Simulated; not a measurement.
# Band structure of CsSnBr₃, by element

CsSnBr₃, cubic, space group Pm3̄m (No. 221), a = 5.839 Å. Calculated with the PBEsol functional (a plane-wave cutoff of 420 eV and 6 × 6 × 6 k-points). The size of the dots shows how much of each state lies on each element, as shares of the weight projected on atoms.

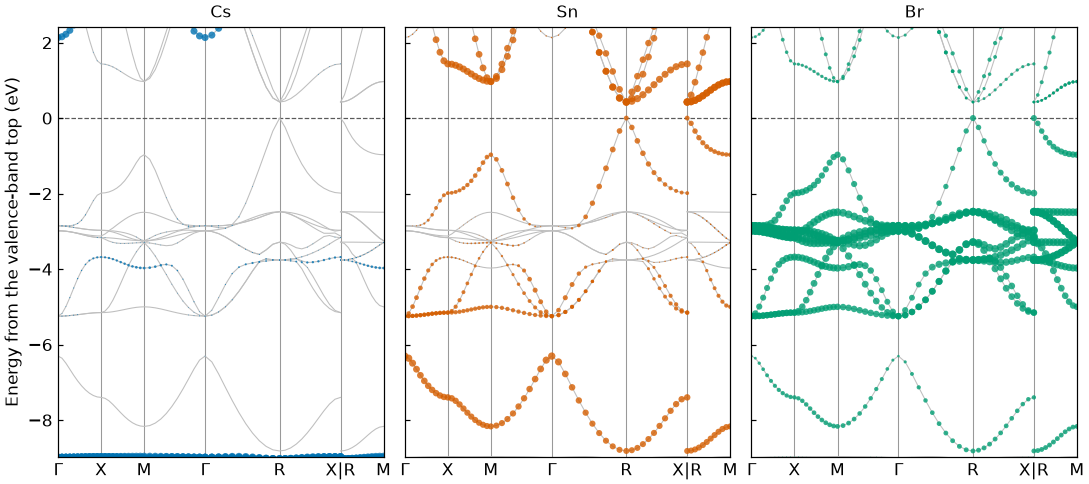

At the valence-band top, at R, 61 % of the weight lies on Br and 39 % on Sn. At the conduction-band bottom, at R, 89 % of the weight lies on Sn and 11 % on Br. Both band edges lie at R on this path. The smallest gap on the path, 0.42 eV, is a vertical one to within 0.01 eV. The run leaves out spin–orbit coupling, which for Sn splits and shifts bands noticeably.

Run time: 9.9 s on 4 threads of Arm Neoverse V1, shared host (SCF, bands and DOS, PBEsol, CsSnBr3, 5 atoms, k-mesh 6×6×6, cutoff 420 eV, dense mesh 8×8×8).
